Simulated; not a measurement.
# Neighbours in SnSe, shell by shell

SnSe (space group P4/nmm, No. 129), with a = 4.190 Å and c = 10.978 Å. The picture shows the structure after relaxing cell and atoms with LDA.

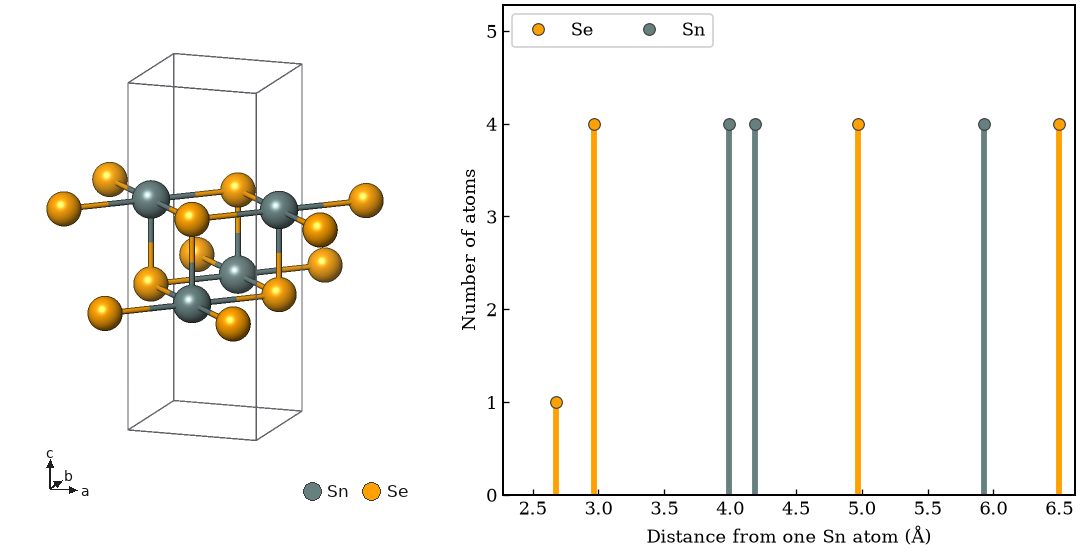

Counting outward from one Sn, the atoms come in shells: 1 Se at 2.68 Å, 4 Se at 2.96 Å, 4 Sn at 3.99 Å and 4 Sn at 4.19 Å. These are the distances at which a pair distribution function of the crystal peaks. The nearest other Sn atoms lie 3.99 Å away, 1.49 times as far as the first shell.

| distance (Å) | element | atoms |
| --- | --- | --- |
| 2.675 | Se | 1 |
| 2.963 | Se | 4 |
| 3.992 | Sn | 4 |
| 4.190 | Sn | 4 |
| 4.971 | Se | 4 |
| 5.926 | Sn | 4 |
| 6.501 | Se | 4 |

The run says nothing on whether this crystal structure is the stable one.

The run (cell relaxation, LDA, SnSe, 4 atoms, k-mesh 6×6×4, cutoff 420 eV) took 7.5 s on 4 threads of Arm Neoverse V2, shared host.
